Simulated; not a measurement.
**Geometry relaxation of SnO (part 1 of 3)**

- system: SnO (slab, 8 atoms in the cell)
- method: DFT PBE+D3(BJ), scalar-relativistic, plane waves, PAW, PAW set soft_1, no spin polarisation

The structure derives from a Materials Project entry. The input holds or restrains some coordinates. Forces given for the steps count only the free coordinates. Figures and captions count atoms from 1; the log counts them from 0 in places.

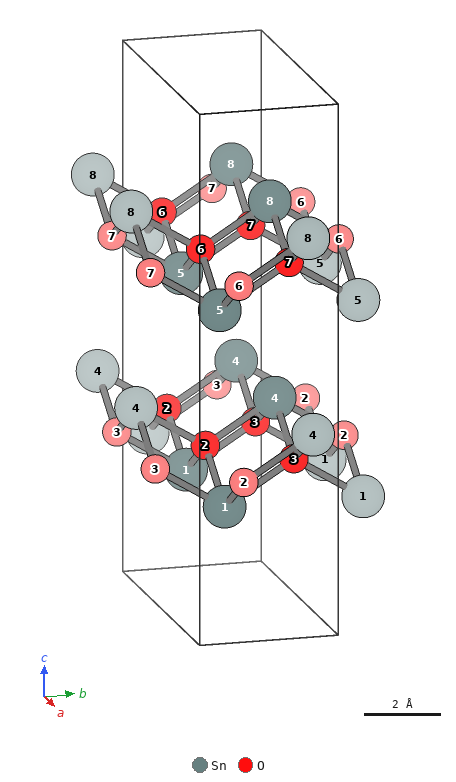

Figure 1. The structure as given in the input (ball-and-stick view of the 2 × 1 repeat of the cell, with the vacuum cut short, seen slightly off an axis; neighbours outside the cell are drawn fainter; atoms are numbered from 1 in the order of the input). An atom can appear more than once, as a periodic image. Near neighbours in the periodic cell (some may lie outside the picture): Sn has 4 O at 2.24 to 2.25 Å; O has 4 Sn at 2.24 to 2.25 Å.

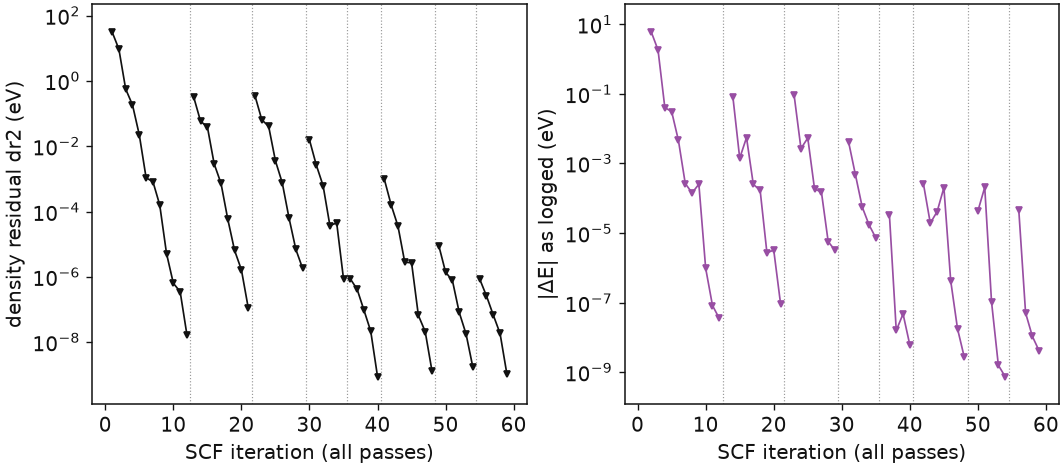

Figure 2. Convergence of the self-consistent field: density residual dr2 and size of the energy change against the SCF iteration. The dotted lines part the SCF passes of the relaxation: geometry steps, rejected trials and re-solves on a re-selected basis. The 8 passes take 5 to 12 iterations each, 59 in all.

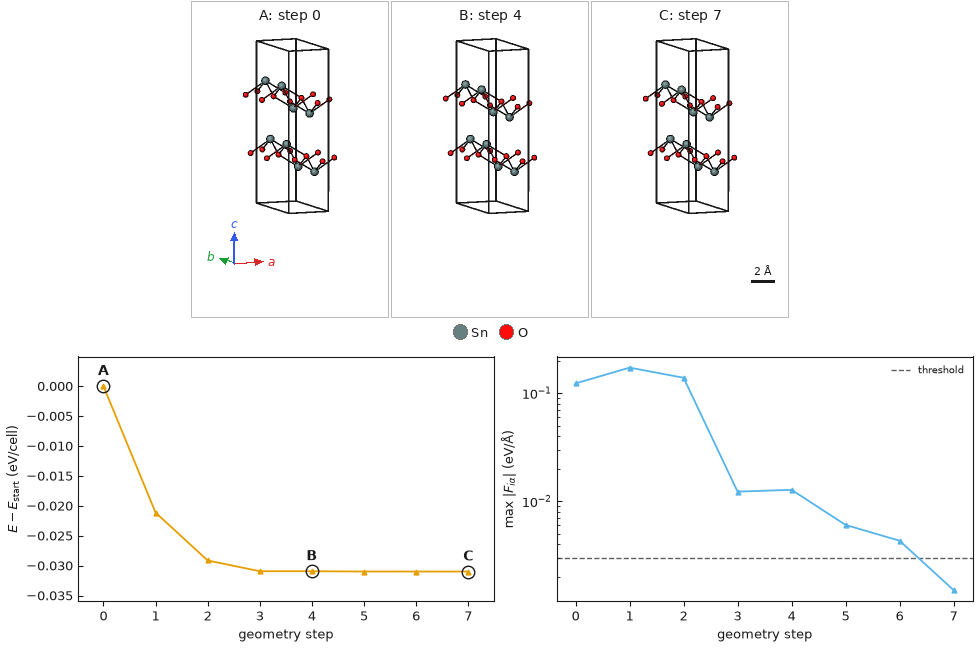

Figure 3. Frames of the restrained relaxation (ball-and-stick view of the 1 × 2 repeat of the cell, with the vacuum cut short, with bonded neighbours outside it, seen slightly off an axis) above the curves, on which the letters mark them (the first geometry is step 0 here and step 1 in the log).

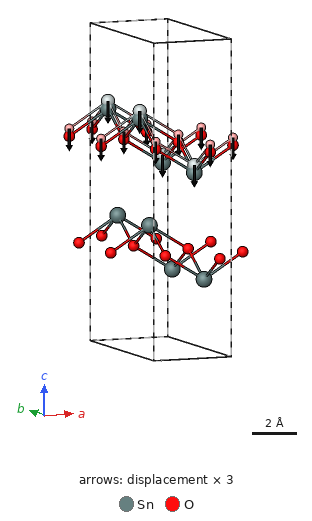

Figure 4. Start (faint) and end (solid) with the displacements as black arrows, magnified 3 times (ball-and-stick view of the 1 × 2 repeat of the cell, with the vacuum cut short, with bonded neighbours outside it, seen slightly off an axis). The largest moves, 0.35 Å, are those of Sn5, O6, O7 and Sn8. Largest moves by element: Sn 0.35 Å, O 0.35 Å. The lattice vectors keep their values. The energy falls by 31.0 meV per cell of the calculation in 7 geometry steps. The largest force component goes from 0.12 to 0.0015 eV/Å. (Atoms are counted from 1 in the order of the input.)

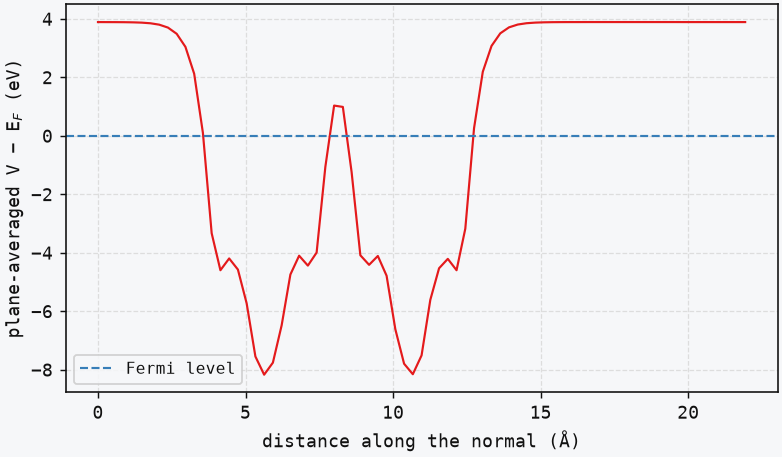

Figure 5. Plane average of the electrostatic potential energy of an electron across the cell, from the Fermi level. The vacuum level lies 3.89 eV above the Fermi level.

These pictures come from the run below.

### Input file
```yaml
crystal:
  lattice:
    - [3.8201630995, 0.0, 0.0]
    - [0.0, 3.8201630995, 0.0]
    - [0.0, 0.0, 22.2260821294]
  atoms:
    - { symbol: Sn, position: [0.75, 0.25, 0.2024648327] }
    - { symbol: O, position: [0.25, 0.25, 0.2553799659] }
    - { symbol: O, position: [0.75, 0.75, 0.2555639961] }
    - { symbol: Sn, position: [0.25, 0.75, 0.3083058574] }
    - { symbol: Sn, position: [0.625, 1.25, 0.4402785448] }
    - { symbol: O, position: [1.125, 1.25, 0.493019949] }
    - { symbol: O, position: [0.625, 0.75, 0.4932036344] }
    - { symbol: Sn, position: [1.125, 0.75, 0.5461178933] }
basis:
  ecutwfc: 420
kpoints:
  mp_grid: { grid: [7, 7, 1] }
hamiltonian:
  xc: pbe
  pseudopotentials: { kind: paw, paw: { folder: soft_1 } }
  dispersion: d3bj
scf:
  occupations: { method: gaussian, width: 0.05 }
output:
  forces: true
  eigenvalues: true
relax:
  adjacent_minimum: "off"
  f_tol: 0.003
  max_steps: 20
  constraints: [{ site: 0 }, { sites: [1, 2, 3, 4, 5, 6, 7], fix: xy }]
efield:
  axis: 3
  dipole_correction: true
  ramp_width: 0.04
```

Run as:
```bash
dft run input.yaml --threads 2 --pin off --max-ram 6144MiB --backend cpu --events-out ev --progress --plain --runs-dir out
```

### The program's output
```
Engine: dft, aarch64-unknown-linux-gnu
Pseudopotentials: kind: paw
Pseudopotential: Sn, paw, valence charge 14, recommended cutoff 420 eV (normal), [file]
Pseudopotential: O, paw, valence charge 6, recommended cutoff 420 eV (normal), [file]
Functional definition: PBE
  parameter kappa = 0.804
  parameter beta = 0.06672455060314922
  exchange = pbe_x(kappa = kappa, mu = beta*pi^2/3)
  correlation = pbe_c(beta = beta)
Crystal: 8 atoms, lattice volume = 324.360 Å³
Basis set: ecut = 420 eV, 6355 PW (Γ), exchange–correlation on 54×54×300 points (8 copies of the dense FFT grid, shifted against one another)
Bands: 48, of which v1, the nominal top of the filled ones, is band 40 counted from 1 (39 counted from 0)
Symmetry: 2 space group operations
k-points: 16 of 49 (time reversal used)
Non-local potential: Sn, projectors of the file, l = 0: 2, l = 1: 2, l = 2: 2, l = 3: 1
Non-local potential: O, projectors of the file, l = 0: 2, l = 1: 2, l = 2: 1
PAW form: soft (Blöchl's): semilocal exchange-correlation on the pseudo side does not see the compensation charge
PAW one-centre angular grid: Sn, 590 points (default); XC on 64 Gauss nodes
PAW one-centre angular grid: O, 110 points (default); XC on 64 Gauss nodes
Initial density: superposition of atomic densities (neutral atoms: chi_scale 0, normalization atom)
Initial wavefunctions: pseudopotential atomic-orbital guess
Functional: x = pbe(κ = 0.804, μ = 0.2195149727645171), c = pbe(β = 0.06672455060314922)
SCF iter   1: F=—  HF=-26376.233422 eV  |F-HF|=—  |Δ(HF+E_count)|=         —  Δρ=9.18e-2  dr2=3.20e1  ethr=3.10e-3  p=-0.000 e·Å  D=-1.85e-7 V/Å  ΔV_dip=0.00 eV  dr2_dipole=4.38e-9  V_vac-E_F(+/−)=5.71/5.71 eV  ⟨swp⟩=7.1  Hψ=2998  notcnv=0
efield: sawtooth ramp at fractional position 0.8543 (placed from the atoms, in the widest stretch of the axis that holds none; the zero of the levels goes with the place), width 0.0400; the density the first Hamiltonian is built on has a dipole p = -0.000 e·Å; the dipole correction subtracts the counter field D = -1.85e-7 V/Å, which shifts the + side's vacuum level by +0.00 eV against the − side's; the planar-averaged density in the ramp window peaks in size at 2.2e-6 e/Å³
preconditioner: auto → Resta (q_TF=auto, 2.161 Å⁻¹)  ε∞=2.0  [insulator: Δε(μ)=2.809 eV  Ē_g=18.207 eV  σ=0.050 eV  W_gap=1.00  n_scr=50 (ndim 8)  ℏωp=18.4 eV  f_vac=0.497  D(μ)=0.00/eV (n_scr^D=0)  ε∞_Penn≈2.0  vacuum switching on, ρ_ref=2.4e-2 e/Å³]
SCF iter   2: F=—  HF=-26370.235995 eV  |F-HF|=—  |Δ(HF+E_count)|=    6.00e0  Δρ=6.36e-2  dr2=9.48e0  ethr=3.10e-3  p=0.000 e·Å  D=2.68e-5 V/Å  ΔV_dip=-0.00 eV  dr2_dipole=4.88e-8  V_vac-E_F(+/−)=3.09/3.09 eV  ⟨swp⟩=4.6  Hψ=1960  notcnv=0  defer=51
SCF iter   3: F=—  HF=-26368.424244 eV  |F-HF|=—  |Δ(HF+E_count)|=    1.81e0  Δρ=1.40e-2  dr2=5.65e-1  ethr=3.10e-3  p=-0.000 e·Å  D=-1.30e-5 V/Å  ΔV_dip=0.00 eV  dr2_dipole=5.79e-9  V_vac-E_F(+/−)=4.14/4.14 eV  ⟨swp⟩=3.0  Hψ=1374  notcnv=0  defer=48
SCF iter   4: F=—  HF=-26368.384240 eV  |F-HF|=—  |Δ(HF+E_count)|=   4.00e-2  Δρ=5.25e-3  dr2=1.85e-1  ethr=7.07e-4  p=0.000 e·Å  D=8.12e-5 V/Å  ΔV_dip=-0.00 eV  dr2_dipole=2.80e-7  V_vac-E_F(+/−)=3.43/3.43 eV  ⟨swp⟩=2.9  Hψ=1197  notcnv=0  defer=50
SCF iter   5: F=—  HF=-26368.353382 eV  |F-HF|=—  |Δ(HF+E_count)|=   3.09e-2  Δρ=2.06e-3  dr2=2.23e-2  ethr=2.31e-4  p=-0.000 e·Å  D=-5.26e-5 V/Å  ΔV_dip=0.00 eV  dr2_dipole=1.32e-7  V_vac-E_F(+/−)=3.81/3.80 eV  ⟨swp⟩=2.9  Hψ=1097  notcnv=0  defer=50
SCF iter   6: F=—  HF=-26368.348839 eV  |F-HF|=—  |Δ(HF+E_count)|=   4.54e-3  Δρ=5.04e-4  dr2=1.08e-3  ethr=2.79e-5  p=0.000 e·Å  D=5.00e-5 V/Å  ΔV_dip=-0.00 eV  dr2_dipole=1.26e-7  V_vac-E_F(+/−)=3.82/3.82 eV  ⟨swp⟩=2.1  Hψ=1014  notcnv=0  defer=50
SCF iter   7: F=—  HF=-26368.349103 eV  |F-HF|=—  |Δ(HF+E_count)|=   2.64e-4  Δρ=4.55e-4  dr2=8.27e-4  ethr=1.35e-6  p=-0.000 e·Å  D=-1.59e-4 V/Å  ΔV_dip=0.00 eV  dr2_dipole=1.15e-6  V_vac-E_F(+/−)=3.86/3.86 eV  ⟨swp⟩=3.8  Hψ=1637  notcnv=0  defer=50
SCF iter   8: F=—  HF=-26368.348961 eV  |F-HF|=—  |Δ(HF+E_count)|=   1.42e-4  Δρ=1.85e-4  dr2=1.60e-4  ethr=1.03e-6  p=0.000 e·Å  D=4.27e-5 V/Å  ΔV_dip=-0.00 eV  dr2_dipole=8.58e-8  V_vac-E_F(+/−)=3.85/3.85 eV  ⟨swp⟩=2.0  Hψ=901  notcnv=0  defer=50
SCF iter   9: F=—  HF=-26368.348710 eV  |F-HF|=—  |Δ(HF+E_count)|=   2.52e-4  Δρ=3.60e-5  dr2=5.18e-6  ethr=2.00e-7  p=-0.000 e·Å  D=-1.48e-5 V/Å  ΔV_dip=0.00 eV  dr2_dipole=7.00e-9  V_vac-E_F(+/−)=3.85/3.85 eV  ⟨swp⟩=2.0  Hψ=1006  notcnv=0  defer=50
SCF iter  10: F=—  HF=-26368.348711 eV  |F-HF|=—  |Δ(HF+E_count)|=   9.70e-7  Δρ=1.19e-5  dr2=6.37e-7  ethr=6.47e-9  p=0.000 e·Å  D=3.09e-5 V/Å  ΔV_dip=-0.00 eV  dr2_dipole=5.31e-8  V_vac-E_F(+/−)=3.85/3.85 eV  ⟨swp⟩=2.0  Hψ=1008  notcnv=0  defer=50
SCF iter  11: F=—  HF=-26368.348711 eV  |F-HF|=—  |Δ(HF+E_count)|=   8.26e-8  Δρ=8.14e-6  dr2=3.54e-7  ethr=2.81e-10  p=-0.000 e·Å  D=-3.80e-5 V/Å  ΔV_dip=0.00 eV  dr2_dipole=6.01e-8  V_vac-E_F(+/−)=3.85/3.85 eV  ⟨swp⟩=16.2  Hψ=4148  notcnv=0
SCF iter  12: F=-26368.348711 eV  HF=-26368.348711 eV  |F-HF|=1.26e-8  |Δ(HF+E_count)|=   3.53e-8  Δρ=1.85e-6  dr2=1.67e-8  ethr=2.81e-10  p=-0.000 e·Å  D=-9.53e-6 V/Å  ΔV_dip=0.00 eV  dr2_dipole=2.41e-9  V_vac-E_F(+/−)=3.85/3.85 eV  ⟨swp⟩=5.4  Hψ=2528  notcnv=0
SCF 1 converged in 12 iterations: F = -26368.348711 eV  dr2 = 1.67e-8
  greatest PAW one-centre occupation: 0.993 electrons in one spin orbital (limit 2), on the Sn atom at site 4 (counted from 0), in its partial waves of l = 2
relax step   1: F+E_penalty+E_count = -26368.34871055 eV  Δ(F+E_penalty+E_count) = +0.000e0 eV  max|allowed force component| = 1.231e-1 eV/Å  Δτ_max = 0.0000 Å  (12 SCF iters, dr2 threshold 2.25e-7 eV, accepted)
Initial density: handed on by an earlier stage of this run
Initial wavefunctions: those handed on with the density
iter 1 solved again at ethr=3.97e-4 eV; its pass at ethr=3.10e-3 eV (dr2=3.17e-1 eV) is discarded
```

The PBE+D3(BJ) relaxation behind this (8 atoms in its input) took 3.1 min on 2 threads of Arm Neoverse N1, with a peak memory of 0.59 GiB. The host was shared, so the time is rough. The program was a development build.
